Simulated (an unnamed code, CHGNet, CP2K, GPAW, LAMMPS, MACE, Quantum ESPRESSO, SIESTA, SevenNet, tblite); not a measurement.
**Water on Al(111) at 330 K (96 atoms): forces by two methods**

20 H2O placed at random, at 0.997 g/cm³, on a fixed slab of Al(111), 3 layers of 3 x 4 atoms, a = 4.05 Å, under 10 Å of vacuum; overlaps pushed apart, then 10 ps at 400 K with 12-6 metals of Heinz, Vaia, Farmer and Naik (J. Phys. Chem. C 112, 17281 (2008)); SPC/E water (Berendsen, Grigera and Straatsma, J. Phys. Chem. 91, 6269 (1987)). Snapshot after 20 ps at 330 K and fixed volume.

Two calculations on one geometry. First: Kohn-Sham DFT, PBE, PAW, plane waves (unnamed code; cutoff 420 eV, Γ point, fermi-dirac smearing of 0.05 eV; PAW set soft_2). Second: machine-learned interatomic potential MACE MP-0b2 small, trained on PBE(+U) plane-wave data (MACE MP-0b2 small).

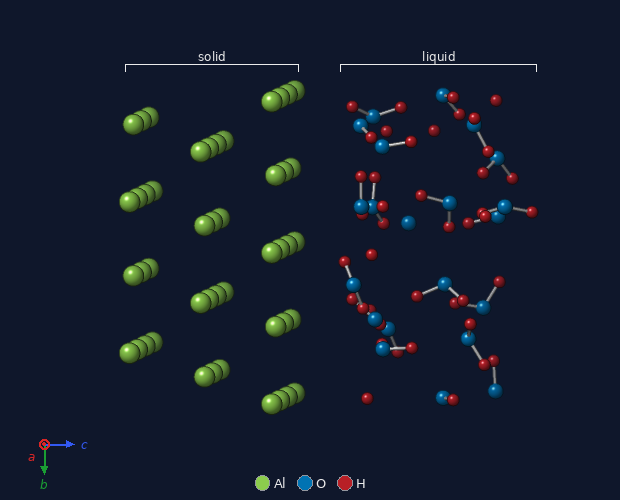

The structure (aluminium green, oxygen blue, hydrogen red). Bonds to atoms that aren't drawn are left out. Some periodic images of atoms are drawn too.

Cell vectors (Å):

```
8.591 0.000 0.000
0.000 9.920 0.000
0.000 0.000 23.017
```

Atom, position (Å) and force of the first calculation (eV/Å):

```
1 Al 1.432 0.827 0.000 0.091 -0.062 0.519
2 Al 4.296 0.827 0.000 -0.065 -0.007 0.478
3 Al 7.160 0.827 0.000 -0.035 -0.118 0.457
4 Al 0.000 3.307 0.000 -0.020 -0.029 0.523
5 Al 2.864 3.307 0.000 -0.014 -0.025 0.484
6 Al 5.728 3.307 0.000 0.023 0.015 0.463
7 Al 1.432 5.787 0.000 0.028 0.000 0.438
8 Al 4.296 5.787 0.000 -0.010 -0.041 0.454
9 Al 7.160 5.787 0.000 -0.023 0.017 0.409
10 Al 0.000 8.267 0.000 -0.001 0.015 0.466
11 Al 2.864 8.267 0.000 -0.063 -0.049 0.457
12 Al 5.728 8.267 0.000 0.066 -0.028 0.439
13 Al 0.000 1.653 2.338 0.001 -0.013 0.017
14 Al 2.864 1.653 2.338 0.037 -0.004 -0.048
15 Al 5.728 1.653 2.338 -0.036 0.002 -0.005
16 Al 1.432 4.133 2.338 0.044 0.001 -0.021
17 Al 4.296 4.133 2.338 0.010 -0.025 0.022
18 Al 7.160 4.133 2.338 -0.035 -0.060 -0.062
19 Al 0.000 6.614 2.338 0.061 0.054 0.013
20 Al 2.864 6.614 2.338 -0.060 -0.019 -0.035
21 Al 5.728 6.614 2.338 0.000 0.013 -0.006
22 Al 1.432 9.094 2.338 -0.046 0.012 -0.018
23 Al 4.296 9.094 2.338 -0.007 0.040 -0.039
24 Al 7.160 9.094 2.338 0.018 -0.009 -0.049
25 Al 0.000 0.000 4.676 -0.034 0.117 -0.620
26 Al 2.864 0.000 4.676 -0.111 -0.111 -1.047
27 Al 5.728 0.000 4.676 0.092 0.124 -0.330
28 Al 1.432 2.480 4.676 -0.029 0.040 -0.665
29 Al 4.296 2.480 4.676 -0.038 0.025 -0.861
30 Al 7.160 2.480 4.676 0.076 -0.034 -0.690
31 Al 0.000 4.960 4.676 0.091 -0.096 -0.708
32 Al 2.864 4.960 4.676 -0.068 -0.072 -0.508
33 Al 5.728 4.960 4.676 -0.122 -0.118 -0.949
34 Al 1.432 7.440 4.676 0.016 0.043 -0.736
35 Al 4.296 7.440 4.676 0.090 0.129 -0.794
36 Al 7.160 7.440 4.676 -0.057 0.099 -0.713
37 O 6.290 3.516 12.144 -0.307 0.167 0.738
38 H 5.717 3.759 11.362 -0.271 -0.126 0.508
39 H 5.794 3.707 12.992 0.528 -0.160 -1.377
40 O 2.577 2.082 11.566 -0.225 -0.027 0.612
41 H 3.376 2.532 11.169 -0.633 0.111 0.074
42 H 1.997 2.765 12.012 0.574 -0.539 -0.980
43 O 0.189 7.084 10.898 0.284 -0.741 -0.147
44 H 0.186 6.234 11.424 0.597 0.420 -0.745
45 H 0.615 6.923 10.008 -0.373 -0.128 0.983
46 O 3.403 6.186 9.922 0.372 -0.105 1.215
47 H 3.503 6.580 9.009 0.243 0.065 0.623
48 H 3.972 6.694 10.568 -0.593 -0.456 -1.116
49 O 3.577 9.903 9.878 -0.161 0.130 0.594
50 H 2.978 0.624 10.358 1.153 -0.386 0.153
51 H 4.490 0.010 10.286 -1.008 0.473 -0.305
52 O 0.727 7.769 7.813 -0.448 0.348 0.422
53 H 0.220 7.184 7.181 0.051 0.702 0.582
54 H 0.157 8.546 8.080 0.649 -1.034 -0.693
55 O 5.985 0.890 7.373 -0.209 0.358 -0.141
56 H 5.878 9.838 7.583 0.372 0.428 0.370
57 H 6.824 1.232 7.794 -0.191 -0.963 -0.257
58 O 0.373 4.313 8.456 -0.142 -0.094 0.058
59 H 8.529 3.422 8.326 0.261 0.803 -0.095
60 H 8.451 5.010 7.956 -0.195 -0.585 0.502
61 O 6.242 7.851 10.939 -0.283 0.335 0.295
62 H 6.281 8.699 11.468 0.115 -0.848 -0.583
63 H 7.086 7.333 11.079 -0.422 0.855 -0.217
64 O 4.366 3.484 10.160 0.245 0.073 -0.126
65 H 4.689 3.224 9.250 -0.408 0.641 0.742
66 H 3.772 4.285 10.086 0.672 -0.082 -0.498
67 O 5.504 3.567 7.351 0.013 0.185 0.443
68 H 5.563 2.569 7.347 -0.467 0.412 -0.180
69 H 4.545 3.845 7.303 0.269 -0.622 0.072
70 O 3.445 7.343 7.624 -0.212 -0.363 -0.214
71 H 2.468 7.543 7.697 0.170 0.103 -0.391
72 H 3.594 6.678 6.893 -0.415 0.420 0.238
73 O 2.830 3.690 7.481 -0.208 0.008 0.086
74 H 2.061 4.255 7.780 0.128 -0.986 0.005
75 H 2.578 2.724 7.541 0.134 0.727 -0.017
76 O 8.366 1.470 8.297 0.971 0.153 0.744
77 H 0.591 1.292 7.749 -0.438 -0.104 0.615
78 H 8.567 1.296 9.261 -0.007 -0.022 -1.050
79 O 7.256 6.056 7.255 -0.173 -0.420 -0.032
80 H 6.663 5.327 6.911 0.303 0.605 0.483
81 H 6.699 6.845 7.514 -0.304 -0.178 0.178
82 O 2.573 0.730 7.488 -0.434 0.328 0.267
83 H 3.265 0.376 6.859 -0.318 0.275 0.839
84 H 2.775 0.417 8.416 0.827 -0.140 -0.672
85 O 6.388 0.829 11.140 -0.108 0.175 0.128
86 H 6.232 1.707 11.592 0.489 -0.756 -0.192
87 H 7.349 0.570 11.237 -0.469 0.496 0.162
88 O 0.510 4.072 11.410 -0.547 0.347 -0.059
89 H 8.190 3.753 11.668 0.611 0.454 -0.492
90 H 0.521 4.302 10.437 -0.327 -0.556 0.611
91 O 5.850 8.218 8.096 0.362 0.083 0.280
92 H 4.864 8.093 7.979 0.355 -0.222 0.303
93 H 6.080 8.164 9.067 -0.516 -0.010 -0.093
94 O 0.331 9.815 11.313 0.962 -0.027 -0.190
95 H 0.349 8.817 11.251 0.339 0.586 0.093
96 H 1.264 0.239 11.412 -1.109 -0.417 0.110
```

**Question.** What forces does the second calculation give?

Atom and force (eV/Å):

```
1 0.002 -0.002 0.058
2 0.002 -0.002 0.053
3 -0.004 0.000 0.061
4 -0.002 0.004 0.054
5 0.003 0.000 0.056
6 -0.002 0.000 0.055
7 0.002 0.004 0.060
8 0.001 0.000 0.061
9 -0.001 0.003 0.057
10 0.001 -0.001 0.055
11 0.003 -0.003 0.052
12 -0.005 -0.003 0.053
13 -0.007 -0.003 0.115
14 0.022 0.004 0.063
15 -0.008 -0.006 0.067
16 -0.014 0.013 0.088
17 0.008 0.037 0.070
18 0.003 -0.012 0.047
19 0.021 -0.008 0.056
20 0.004 0.010 0.071
21 -0.017 0.007 0.061
22 0.015 -0.019 0.061
23 -0.001 -0.026 0.058
24 0.003 -0.018 0.083
25 0.023 -0.040 -0.004
26 -0.043 -0.011 -0.016
27 0.035 0.220 0.387
28 0.076 -0.018 -0.085
29 0.040 0.051 -0.173
30 -0.104 0.050 -0.058
31 0.016 0.079 -0.098
32 0.044 -0.032 0.077
33 -0.054 -0.086 -0.102
34 -0.049 -0.020 -0.136
35 -0.048 -0.010 -0.072
36 -0.015 -0.104 -0.056
37 -0.322 0.148 0.539
38 -0.205 -0.148 0.518
39 0.548 -0.159 -1.222
40 -0.158 -0.107 0.408
41 -0.574 0.122 0.146
42 0.417 -0.446 -0.876
43 0.306 -0.731 -0.318
44 0.563 0.331 -0.603
45 -0.374 -0.077 0.979
46 0.414 -0.166 1.164
47 0.199 0.121 0.407
48 -0.547 -0.427 -0.966
49 -0.169 0.140 0.432
50 1.016 -0.360 0.204
51 -0.869 0.436 -0.235
52 -0.348 0.376 0.156
53 0.015 0.545 0.464
54 0.612 -0.849 -0.638
55 -0.250 0.282 -0.678
56 0.332 0.336 0.297
57 -0.062 -0.883 -0.286
58 -0.076 -0.136 0.093
59 0.265 0.687 -0.130
60 -0.204 -0.433 0.270
61 -0.285 0.341 0.116
62 0.073 -0.732 -0.526
63 -0.375 0.739 -0.174
64 0.237 0.084 -0.290
65 -0.373 0.554 0.725
66 0.584 -0.025 -0.428
67 0.157 0.318 -0.154
68 -0.383 0.185 -0.174
69 0.071 -0.487 0.104
70 -0.134 -0.263 -0.552
71 -0.048 0.133 -0.283
72 -0.261 0.311 0.084
73 -0.108 0.027 -0.368
74 0.035 -0.916 0.018
75 0.082 0.621 0.051
76 0.834 0.249 0.670
77 -0.375 -0.117 0.505
78 -0.052 -0.051 -0.885
79 -0.143 -0.488 -0.690
80 0.093 0.427 0.464
81 -0.253 0.009 0.222
82 -0.415 0.190 -0.220
83 -0.282 0.150 0.594
84 0.745 -0.108 -0.575
85 -0.242 0.167 0.069
86 0.435 -0.638 -0.150
87 -0.308 0.409 0.151
88 -0.466 0.355 -0.173
89 0.497 0.421 -0.370
90 -0.290 -0.511 0.584
91 0.451 -0.008 0.123
92 0.258 -0.171 0.225
93 -0.426 -0.015 0.009
94 0.921 -0.032 -0.280
95 0.271 0.494 0.117
96 -1.005 -0.280 0.159
```

The two sets differ by 202 meV/Å r.m.s., 47 % of the r.m.s. force of the unnamed-code run. Machine-learned potentials mimic data converged in k, so the reference's own k-point error enters their differences. The network of contacts between molecules at the start is that of the classical potential that made the cell, and needn't be the one that DFT or experiment would give. The electronic-structure runs sample only Γ, in a cell whose shortest periodic width is 9 Å.

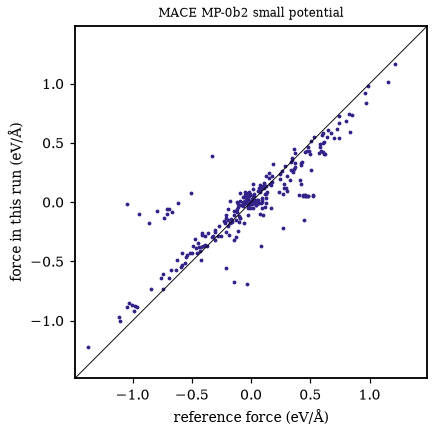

Force components against those of the reference; the line marks equality.

Wall times of the underlying runs (Al9H10O5, 96 atoms), on shared hosts:

| program | run | level | k-mesh | cutoff | hardware | wall time |
| --- | --- | --- | --- | --- | --- | --- |
| unnamed code | SCF | PBE | 1×1×1 | 420 eV | 4 threads of Arm Neoverse N1 | 32 s |

[Logs are printed without paths, hosts, clocks, repeated set-up lines and the standing remarks that a program may print on its own settings, such as how far it seeks lower states.]

[Hosts, paths, dates, database ids (printed as entryN), source tags and the programs' standing remarks are cut or masked in the printed files.]

[This study's Quantum ESPRESSO runs used version 7.5.]
